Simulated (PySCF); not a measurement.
# SeO2 (selenium dioxide): PBE0/STO-6G

What is the vertical singlet–triplet gap of SeO2 (selenium dioxide) at PBE0/STO-6G? Input form: a Python script.

Program for the calculation: PySCF 2.14.0.

17 further runs of the same task are left out: 7 that didn't finish, 10 set aside as unsound or not needed.

### 1 The molecule

SeO2 has 3 atoms, charge 0, and is taken as a singlet. SMILES: `O=[Se]=O`. The shape comes from GFN2-xTB, which is rough for such elements, and wasn't checked as a minimum.

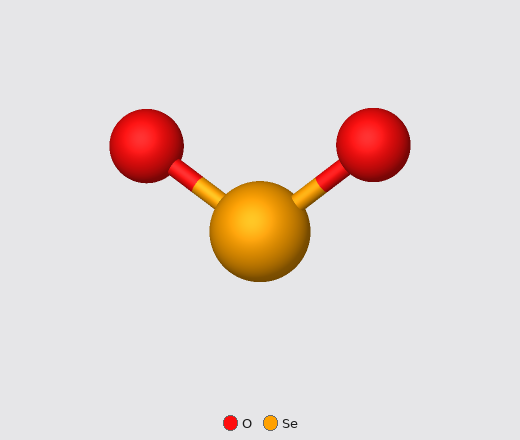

The structure, seen from a chosen angle (oxygen red, selenium orange).

### 2 A single-point energy at PBE0/STO-6G

File run.py:

```python
from pyscf import gto, dft

molecule = gto.M(
    atom='''
O        0.451050      -1.230020       0.101400
Se      -0.535420      -0.070350      -0.271180
O        0.084370       1.300380       0.169780
''',
    spin=0,
    basis='sto-6g',
    max_memory=1860,
    verbose=4,
)

mf = dft.RKS(molecule)
mf.xc = 'pbe0'
mf.grids.level = 5
mf.conv_tol = 1e-10
mf.kernel()
if not mf.converged:
    mf = mf.newton().run(mf.mo_coeff, mf.mo_occ)

etot = mf.e_tot
print(f'total energy: {etot:.8f} hartree')
```

On the command line:

```
$ OMP_NUM_THREADS=1 python run.py
```

Log:

```text
PySCF version 2.14.0

[INPUT] num. atoms = 3
[INPUT] num. electrons = 50
[INPUT] charge = 0
[INPUT] spin (= nelec alpha-beta = 2S) = 0
[INPUT] symmetry False subgroup None
[INPUT] Mole.unit = angstrom
[INPUT] Symbol           X                Y                Z      unit          X                Y                Z       unit  Magmom
[INPUT]  1 O      0.451050000000  -1.230020000000   0.101400000000 AA    0.852360968485  -2.324400927738   0.191618229031 Bohr   0.0
[INPUT]  2 Se    -0.535420000000  -0.070350000000  -0.271180000000 AA   -1.011797161615  -0.132942232863  -0.512455930460 Bohr   0.0
[INPUT]  3 O      0.084370000000   1.300380000000   0.169780000000 AA    0.159436193130   2.457362057862   0.320837701429 Bohr   0.0

nuclear repulsion = 196.88900900996
number of shells = 14
number of NR pGTOs = 168
number of NR cGTOs = 28
basis = sto-6g
ecp = {}

******** <class 'pyscf.dft.rks.RKS'> ********
method = RKS
initial guess = minao
damping factor = 0
level_shift factor = 0
DIIS = <class 'pyscf.scf.diis.CDIIS'>
diis_start_cycle = 1
diis_space = 8
diis_damp = 0
SCF conv_tol = 1e-10
SCF conv_tol_grad = None
SCF max_cycles = 50
direct_scf = True
direct_scf_tol = 1e-13
XC library pyscf.dft.libxc version 7.0.0
    S. Lehtola, C. Steigemann, M. J.T. Oliveira, and M. A.L. Marques.,  SoftwareX 7, 1–5 (2018)
XC functionals = pbe0
radial grids:
    Treutler-Ahlrichs [JCP 102, 346 (1995); DOI:10.1063/1.469408] (M4) radial grids

becke partition: Becke, JCP 88, 2547 (1988); DOI:10.1063/1.454033
pruning grids: <function nwchem_prune>
grids dens level: 5
symmetrized grids: False
atomic radii adjust function: <function treutler_atomic_radii_adjust>
small_rho_cutoff = 0
Set gradient conv threshold to 1e-05
Initial guess from minao.
tot grids = 130696
init E= -2536.52016583302
  HOMO = -0.497573955006288  LUMO = -0.358218738113856  gap/eV = 3.79205
cycle= 1 E= -2538.18478798672  delta_E= -1.66  |g|= 0.545  |ddm|= 3.02
  HOMO = -0.0388602281277306  LUMO = 0.0795392036032646  gap/eV = 3.22181
cycle= 2 E= -2538.15234968085  delta_E= 0.0324  |g|= 0.594  |ddm|= 1.91
  HOMO = -0.152050326576562  LUMO = 0.00551879122042997  gap/eV = 4.28767
cycle= 3 E= -2538.30861614812  delta_E= -0.156  |g|= 0.00994  |ddm|= 1.09
  HOMO = -0.152891099637242  LUMO = 0.00755436784938246  gap/eV = 4.36594
cycle= 4 E= -2538.30865730923  delta_E= -4.12e-05  |g|= 0.0084  |ddm|= 0.0262
  HOMO = -0.153040472531121  LUMO = 0.00749888465923615  gap/eV = 4.36850
cycle= 5 E= -2538.30863584779  delta_E= 2.15e-05  |g|= 0.0121  |ddm|= 0.0223
  HOMO = -0.153324648842644  LUMO = 0.00739274562918096  gap/eV = 4.37334
cycle= 6 E= -2538.30867818896  delta_E= -4.23e-05  |g|= 0.000252  |ddm|= 0.0136
  HOMO = -0.153348737585238  LUMO = 0.00738080322657619  gap/eV = 4.37367
cycle= 7 E= -2538.30867821453  delta_E= -2.56e-08  |g|= 9.82e-06  |ddm|= 0.000449
  HOMO = -0.153350669593748  LUMO = 0.00737952437760514  gap/eV = 4.37369
cycle= 8 E= -2538.30867821457  delta_E= -4.55e-11  |g|= 1.56e-06  |ddm|= 2.72e-05
  HOMO = -0.153350145098911  LUMO = 0.00737987698927484  gap/eV = 4.37369
Extra cycle  E= -2538.30867821457  delta_E= -1.36e-12  |g|= 1.89e-06  |ddm|= 5.52e-06
converged SCF energy = -2538.30867821457
total energy: -2538.30867821 hartree
```

Run time: 3.3 s. Hardware: 1 thread of Arm Neoverse V2, shared host; peak memory 0.23 GiB.

### 3 The triplet

File calc.py:

```python
from pyscf import gto, dft

mol = gto.M(
    atom='''
O    0.451050  -1.230020   0.101400
Se  -0.535420  -0.070350  -0.271180
O    0.084370   1.300380   0.169780
''',
    basis='sto-6g',
    spin=2,
    max_memory=1860,
    verbose=3,
)

mf = dft.UKS(mol, xc='pbe0')
mf.grids.level = 5
mf.conv_tol = 1e-10
mf.kernel()
if not mf.converged:
    mf = mf.newton().run(mf.mo_coeff, mf.mo_occ)

e_tot = mf.e_tot
print('E = %.10f Eh' % e_tot)
```

On the command line:

```
$ OMP_NUM_THREADS=1 python calc.py
```

Log:

```text
WARN: HOMO -0.358218738113857 >= LUMO -0.497573955006289

converged SCF energy = -2538.26062875464  <S^2> = 2.0202434  2S+1 = 3.0134654
E = -2538.2606287546 Eh
```

Run time: 6.3 s. Hardware: 1 thread of Arm Neoverse V2, shared host; peak memory 0.24 GiB.

### 4 Outcome

Level: PBE0/STO-6G.

| quantity | value |
| --- | --- |
| singlet: total energy | -2538.30868 Eh |
| singlet: dipole moment | 1.61 D |
| singlet: HOMO energy | -4.17 eV |
| singlet: LUMO energy | 0.20 eV |
| singlet: HOMO–LUMO gap | 4.37 eV |
| triplet: total energy | -2538.26063 Eh |
| triplet: dipole moment | 1.03 D |
| triplet: HOMO energy (highest over α and β) | -2.82 eV |
| triplet: LUMO energy (lowest over α and β) | -1.12 eV |
| triplet: ⟨S²⟩ | 2.020 |
| vertical energy of the triplet above the singlet | 1.307 eV |

In words: At this shape the triplet lies 1.31 eV (30 kcal/mol) above the singlet. In a minimal basis such a difference can be off by several eV, whatever the method. Mulliken charges (singlet) run from -0.38 on O1 to +0.76 on Se2; they depend strongly on the basis. Mulliken charges (triplet) run from -0.33 on O1 to +0.65 on Se2; they depend strongly on the basis.
